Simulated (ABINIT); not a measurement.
# Electron bands of CsCaH₃

CsCaH₃ in the cubic space group Pm3̄m, a = 4.621 Å. These bands were computed with LDA in ABINIT (a plane-wave cutoff of 844 eV). Dots are the computed points. Zero is the top of the valence band.

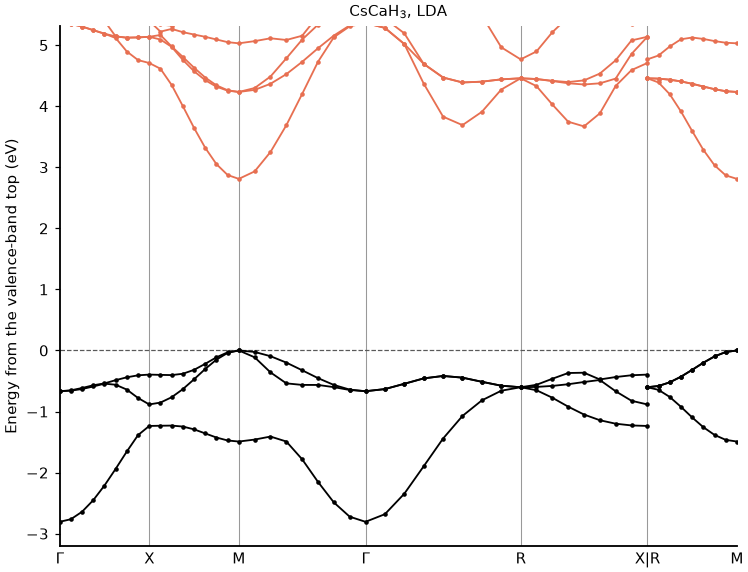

Both band edges lie at M on this path. The gap is 2.81 eV and direct on this path, to within 0.01 eV. The uppermost set of filled bands, three in number, spans 2.8 eV on these lines. LDA as a rule gives too small a gap, so the measured one is probably larger. Spin–orbit coupling isn't included. The structure is taken as given: this run doesn't tell whether it is the form that the compound takes at room conditions.

Wall times in the study that this comes from, which may hold more runs than are used here (ABINIT, LDA, CsCaH3, 5 atoms, cutoff 31 Ha), all on 1 thread of Arm Neoverse V2, shared host:

| run | k-mesh | wall time |
| --- | --- | --- |
| SCF | 4×4×4 | 23 s |
| bands | – | 94 s |

Each time is that of one step. Some steps read the files of earlier runs, which need not all be listed here.
